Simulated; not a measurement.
# CH3Cl3SZr: single points with varied inputs

How do the results and run time of CH3Cl3SZr respond when the settings are drawn wide?

Program: an electronic-structure code, Gaussian basis. Level of theory: the settings change from run to run. These are calculated values, not measurements.

**1. The relaxed structure**

The structure was relaxed beforehand with PBE0-D4 in a triple-zeta def2 set. Zr takes a core potential in def2 sets; no spin-orbit term is included.

SMILES `C[S][Zr]([Cl])([Cl])[Cl]`, 9 atoms, charge 0, spin multiplicity 1.

Atoms are counted from 1 here; the program's logs count them from 0.

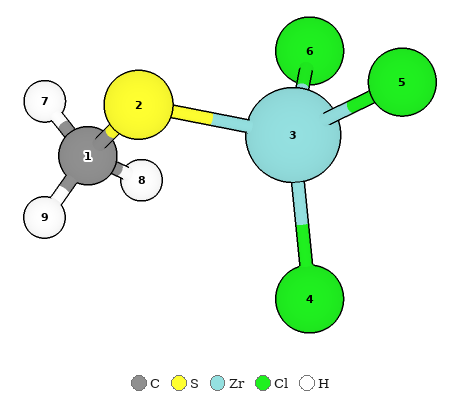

The geometry (carbon grey, sulfur yellow, zirconium light teal, chlorine green, hydrogen white); atoms are numbered from 1 in the order of the file.

**2. PBE-QIDH/def2-mTZVPP**

Set apart from the defaults: atoms shaken by 0.03 Å, density fitting with def2-universal-jkfit, a grid of angular degree 23, relativity set to none, high accuracy.

The input, in.yaml:

```yaml
crystal:
  periodic: [false, false, false]
  atoms:
    - {symbol: C, position_ang: [-0.027598, -1.235508, 0.938617]}
    - {symbol: S, position_ang: [1.360339, -0.790649, -0.081828]}
    - {symbol: Zr, position_ang: [0.227884, 1.110487, -0.864831]}
    - {symbol: Cl, position_ang: [-1.736717, 0.444426, -1.898869]}
    - {symbol: Cl, position_ang: [1.604525, 2.199152, -2.307867]}
    - {symbol: Cl, position_ang: [-0.283249, 2.454247, 0.926942]}
    - {symbol: H, position_ang: [0.233290, -1.260661, 1.956308]}
    - {symbol: H, position_ang: [-0.854290, -0.530146, 0.791885]}
    - {symbol: H, position_ang: [-0.445670, -2.204175, 0.557615]}
basis:
  gaussian: {orbitals: def2-mTZVPP, fitting: {mean_field: def2-universal-jkfit}, final_grid: {core_spheres: 8, valence_spheres: 7, degree: 23}}
hamiltonian: {xc: {name: PBE-QIDH}, pseudopotentials: {relativity: none}}
accuracy: high
output: {forces: true}
```

On the command line:

```
$ dft run in.yaml --threads 4 --pin off --events-out ev --progress --plain --max-ram 11315MiB
```

Standard output, shortened:

```text
Functional definition: PBE-QIDH
  name "PBE-QIDH"
  cite "Brémond, Sancho-García, Pérez-Jiménez & Adamo, J. Chem. Phys. 141, 031101 (2014) doi:10.1063/1.4890314"
  cite "Perdew, Burke & Ernzerhof, Phys. Rev. Lett. 77, 3865 (1996) doi:10.1103/PhysRevLett.77.3865"
[...]
896 factors; integrals over basis functions are off by at most 9.2e-1 eV
[...]
mean field -50737.13406762 eV, -1864.5552861204 hartree, gradient 2.8e-8 eV, S^2 0.000000; 0 other end points of the search recorded, 0 dependent functions left out
21 core orbitals not correlated: weight in the atoms' cores, before any rotation towards them, 1.000 or more for the frozen orbitals, at most 0.000 for the correlated occupied ones
reference -50737.13406939 eV, -1864.5552861852 hartree; 23, 23 occupied and 131, 131 virtual orbitals, 896 factors
second order -32.08993575 eV of doubles, -0.00000000 eV of singles
[...]
Total energy: -50747.83071464 eV, -1864.9483806478 hartree
Atom 0 at    -0.027598    -1.235508     0.938617 Å, force    -1.954996    -0.944086    -1.654470 eV/Å
Atom 1 at     1.360339    -0.790649    -0.081828 Å, force     1.536888    -0.450388    -0.318735 eV/Å
Atom 2 at     0.227884     1.110487    -0.864831 Å, force    -0.369209    -0.210931     0.034560 eV/Å
Atom 3 at    -1.736717     0.444426    -1.898869 Å, force    -0.530846    -0.196415    -0.298444 eV/Å
Atom 4 at     1.604525     2.199152    -2.307867 Å, force     0.716340     0.529946    -0.745058 eV/Å
Atom 5 at    -0.283249     2.454247     0.926942 Å, force    -0.204967     0.565561     0.754557 eV/Å
Atom 6 at     0.233290    -1.260661     1.956308 Å, force     0.310112    -0.095794     1.191478 eV/Å
Atom 7 at    -0.854290    -0.530146     0.791885 Å, force    -0.066856    -0.030120     0.376756 eV/Å
Atom 8 at    -0.445670    -2.204175     0.557615 Å, force     0.563532     0.832227     0.659357 eV/Å
Dipole moment:    -0.061259    -0.325757     0.274268 e Å
```

Run time: 3.7 s. Hardware: 4 threads of Intel Xeon 6975P-C, shared host.

Largest force 2.730 eV/Å, dipole 2.07 D.

**3. B3LYP5/STO-3G**

Set apart from the defaults: relativity set to none, the search for lower states set to full.

The input, in.yaml:

```yaml
crystal:
  periodic: [false, false, false]
  atoms:
    - {symbol: C, position_ang: [-0.068189, -1.250968, 0.911929]}
    - {symbol: S, position_ang: [1.400380, -0.822099, -0.084833]}
    - {symbol: Zr, position_ang: [0.214316, 1.088619, -0.866977]}
    - {symbol: Cl, position_ang: [-1.724464, 0.384787, -1.964577]}
    - {symbol: Cl, position_ang: [1.641808, 2.196562, -2.320300]}
    - {symbol: Cl, position_ang: [-0.342319, 2.437604, 0.957592]}
    - {symbol: H, position_ang: [0.213909, -1.262647, 1.963187]}
    - {symbol: H, position_ang: [-0.903983, -0.544407, 0.807381]}
    - {symbol: H, position_ang: [-0.431468, -2.227452, 0.596589]}
basis:
  gaussian: {orbitals: STO-3G}
hamiltonian: {xc: {name: B3LYP5}, pseudopotentials: {relativity: none}}
scf: {lower_state_search: full}
output: {forces: true}
```

Launched as before.

Standard output, shortened:

```text
Functional definition: B3LYP5
  name "B3LYP5"
  cite "Stephens, Devlin, Chabalowski & Frisch, J. Phys. Chem. 98, 11623 (1994) doi:10.1021/j100096a001"
  cite "Becke, Phys. Rev. A 38, 3098 (1988) doi:10.1103/PhysRevA.38.3098"
  cite "Lee, Yang & Parr, Phys. Rev. B 37, 785 (1988) doi:10.1103/PhysRevB.37.785"
  cite "Vosko, Wilk & Nusair, Can. J. Phys. 58, 1200 (1980) doi:10.1139/p80-159"
[...]
836 factors; integrals over basis functions are off by at most 5.1e-5 eV
[...]
mean field -144318.88262035 eV, -5303.6211134459 hartree, gradient 7.6e-5 eV, S^2 0.000000; 3 other end points of the search recorded, 0 dependent functions left out
[...]
reference -144318.88284493 eV, -5303.6211216988 hartree; 58, 58 occupied and 13, 13 virtual orbitals, 836 factors
Total energy: -144318.88284493 eV, -5303.6211216988 hartree
Atom 0 at    -0.068189    -1.250968     0.911929 Å, force    -0.013989     0.106917    -0.072683 eV/Å
Atom 1 at     1.400380    -0.822099    -0.084833 Å, force     0.126781     1.000571    -0.763428 eV/Å
Atom 2 at     0.214316     1.088619    -0.866977 Å, force     0.374389    -0.639388     0.272181 eV/Å
Atom 3 at    -1.724464     0.384787    -1.964577 Å, force     0.112384     0.038073     0.051259 eV/Å
Atom 4 at     1.641808     2.196562    -2.320300 Å, force    -0.023382    -0.021797     0.026172 eV/Å
Atom 5 at    -0.342319     2.437604     0.957592 Å, force     0.039607    -0.068432    -0.101068 eV/Å
Atom 6 at     0.213909    -1.262647     1.963187 Å, force     0.008636    -0.133945     0.563166 eV/Å
Atom 7 at    -0.903983    -0.544407     0.807381 Å, force    -0.374625     0.239423     0.009636 eV/Å
Atom 8 at    -0.431468    -2.227452     0.596589 Å, force    -0.249801    -0.521421     0.014764 eV/Å
Dipole moment:     0.113198    -0.524240     0.314799 e Å
```

It took 1.8 s on 4 threads of Intel Xeon 6975P-C, shared host.

Largest force 1.265 eV/Å, dipole 2.99 D.

**4. r2SCAN50/def2-SVP**

Changes to in.yaml since step 3:

```diff
@@ -13,5 +13,4 @@
 basis:
-  gaussian: {orbitals: STO-3G}
-hamiltonian: {xc: {name: B3LYP5}, pseudopotentials: {relativity: none}}
-scf: {lower_state_search: full}
+  gaussian: {orbitals: def2-SVP}
+hamiltonian: {xc: {name: r2SCAN50}}
 output: {forces: true}
```

Launched as before.

Standard output, shortened:

```text
Functional definition: r2SCAN50
  name "r2SCAN50"
  cite "Bursch, Neugebauer, Ehlert & Grimme, J. Chem. Phys. 156, 134105 (2022) doi:10.1063/5.0086040"
  cite "Furness, Kaplan, Ning, Perdew & Sun, J. Phys. Chem. Lett. 11, 8208 (2020) doi:10.1021/acs.jpclett.0c02405"
  cite "Furness, Kaplan, Ning, Perdew & Sun, J. Phys. Chem. Lett. 11, 9248 (2020) doi:10.1021/acs.jpclett.0c03077"
  parent r2scan
[...]
1267 factors; integrals over basis functions are off by at most 8.8e-4 eV
[...]
mean field -50755.87711611 eV, -1865.2440804479 hartree, gradient 7.3e-5 eV, S^2 0.000000; 0 other end points of the search recorded, 0 dependent functions left out
[...]
reference -50755.87713521 eV, -1865.2440811500 hartree; 44, 44 occupied and 88, 88 virtual orbitals, 1267 factors
Total energy: -50755.87713521 eV, -1865.2440811500 hartree
Atom 0 at    -0.068189    -1.250968     0.911929 Å, force     0.056333     0.045368    -0.061067 eV/Å
Atom 1 at     1.400380    -0.822099    -0.084833 Å, force    -0.128832     0.094025    -0.005051 eV/Å
Atom 2 at     0.214316     1.088619    -0.866977 Å, force     0.043581    -0.075198     0.032465 eV/Å
Atom 3 at    -1.724464     0.384787    -1.964577 Å, force     0.028925     0.010816     0.021666 eV/Å
Atom 4 at     1.641808     2.196562    -2.320300 Å, force    -0.014663    -0.015807     0.017835 eV/Å
Atom 5 at    -0.342319     2.437604     0.957592 Å, force     0.005000    -0.023962    -0.028212 eV/Å
Atom 6 at     0.213909    -1.262647     1.963187 Å, force    -0.022808    -0.022153    -0.011433 eV/Å
Atom 7 at    -0.903983    -0.544407     0.807381 Å, force     0.033964    -0.022597     0.000728 eV/Å
Atom 8 at    -0.431468    -2.227452     0.596589 Å, force    -0.001500     0.009507     0.033069 eV/Å
Dipole moment:    -0.131320    -0.331993     0.295420 e Å
```

Wall time 3.1 s (4 threads of Intel Xeon 6975P-C, shared host).

Largest force 0.160 eV/Å, dipole 2.23 D.

**5. SPW92/def2-mTZVP**

Changes to in.yaml since step 4:

```diff
@@ -13,4 +13,3 @@
 basis:
-  gaussian: {orbitals: def2-SVP}
-hamiltonian: {xc: {name: r2SCAN50}}
-output: {forces: true}
+  gaussian: {orbitals: def2-mTZVP}
+hamiltonian: {xc: {name: SPW92}}
```

The command is unchanged.

Standard output:

```text
Functional definition: SPW92
  name "SPW92"
  cite "Dirac, Proc. Camb. Phil. Soc. 26, 376 (1930) doi:10.1017/S0305004100016108"
  cite "Slater, Phys. Rev. 81, 385 (1951) doi:10.1103/PhysRev.81.385"
  cite "Perdew & Wang, Phys. Rev. B 45, 13244 (1992) doi:10.1103/PhysRevB.45.13244"
  exchange = slater_x
  correlation = pw_c
1550 factors; their error is unknown
mean field evaluation 1: about -50599.3834 eV, gradient 5.8e1 eV
mean field evaluation 2: about -50582.9010 eV, gradient 9.0e1 eV
mean field evaluation 4: about -50605.9372 eV, gradient 2.1e1 eV
mean field evaluation 8: about -50607.1212 eV, gradient 1.6e-1 eV
mean field evaluation 16: about -50607.0661 eV, gradient 2.0e-4 eV
mean field -50607.06612692 eV, -1859.7753774630 hartree, gradient 1.2e-5 eV, S^2 0.000000; 0 other end points of the search recorded, 0 dependent functions left out
reference -50607.06618357 eV, -1859.7753795447 hartree; 44, 44 occupied and 105, 105 virtual orbitals, 1550 factors
Total energy: -50607.06618357 eV, -1859.7753795447 hartree
```

Wall time 0.65 s (4 threads of Intel Xeon 6975P-C, shared host).

**6. revPBE/ANO-RCC-VTZP**

Options: coordinates scaled by 1.25.

The input, in.yaml:

```yaml
crystal:
  periodic: [false, false, false]
  atoms:
    - {symbol: C, position_ang: [-0.085236, -1.563710, 1.139912]}
    - {symbol: S, position_ang: [1.750474, -1.027624, -0.106042]}
    - {symbol: Zr, position_ang: [0.267896, 1.360774, -1.083722]}
    - {symbol: Cl, position_ang: [-2.155580, 0.480984, -2.455722]}
    - {symbol: Cl, position_ang: [2.052260, 2.745702, -2.900375]}
    - {symbol: Cl, position_ang: [-0.427899, 3.047006, 1.196989]}
    - {symbol: H, position_ang: [0.267386, -1.578309, 2.453984]}
    - {symbol: H, position_ang: [-1.129979, -0.680508, 1.009227]}
    - {symbol: H, position_ang: [-0.539335, -2.784315, 0.745736]}
basis:
  gaussian: {orbitals: ANO-RCC-VTZP}
hamiltonian: {xc: {name: revPBE}}
output: {forces: true}
```

Same command.

Standard output, shortened:

```text
Functional definition: revPBE
  name "revPBE"
  cite "Zhang & Yang, Phys. Rev. Lett. 80, 890 (1998) doi:10.1103/PhysRevLett.80.890"
  cite "Perdew, Burke & Ernzerhof, Phys. Rev. Lett. 77, 3865 (1996) doi:10.1103/PhysRevLett.77.3865"
[...]
2272 factors; their error is unknown
[...]
mean field -147540.72719420 eV, -5422.0217176900 hartree, gradient 2.2e-5 eV, S^2 0.000000; 2 other end points of the search recorded, 0 dependent functions left out
[...]
reference -147540.72729785 eV, -5422.0217214991 hartree; 58, 58 occupied and 218, 218 virtual orbitals, 2272 factors
Total energy: -147540.72729785 eV, -5422.0217214991 hartree
Relativity: scalar
Atom 0 at    -0.085236    -1.563710     1.139912 Å, force    -1.640292    -0.660013     1.237383 eV/Å
Atom 1 at     1.750474    -1.027624    -0.106042 Å, force    -3.831036     1.669726     0.639286 eV/Å
Atom 2 at     0.267896     1.360774    -1.083722 Å, force     0.176800    -0.060670    -0.039088 eV/Å
Atom 3 at    -2.155580     0.480984    -2.455722 Å, force     2.489566     0.888524     1.441465 eV/Å
Atom 4 at     2.052260     2.745702    -2.900375 Å, force    -1.905916    -1.494755     1.951182 eV/Å
Atom 5 at    -0.427899     3.047006     1.196989 Å, force     0.702980    -1.764923    -2.335996 eV/Å
Atom 6 at     0.267386    -1.578309     2.453984 Å, force    -0.904638     0.097665    -4.226873 eV/Å
Atom 7 at    -1.129979    -0.680508     1.009227 Å, force     3.301119    -2.533674     0.232058 eV/Å
Atom 8 at    -0.539335    -2.784315     0.745736 Å, force     1.611417     3.858120     1.100583 eV/Å
Dipole moment:     0.027264    -0.607848     0.414377 e Å
```

Wall time 9 s (4 threads of Intel Xeon 6975P-C, shared host); peak memory 0.92 GiB.

Largest force 4.324 eV/Å, dipole 3.54 D.

(Part 1 of 2 ends here.)
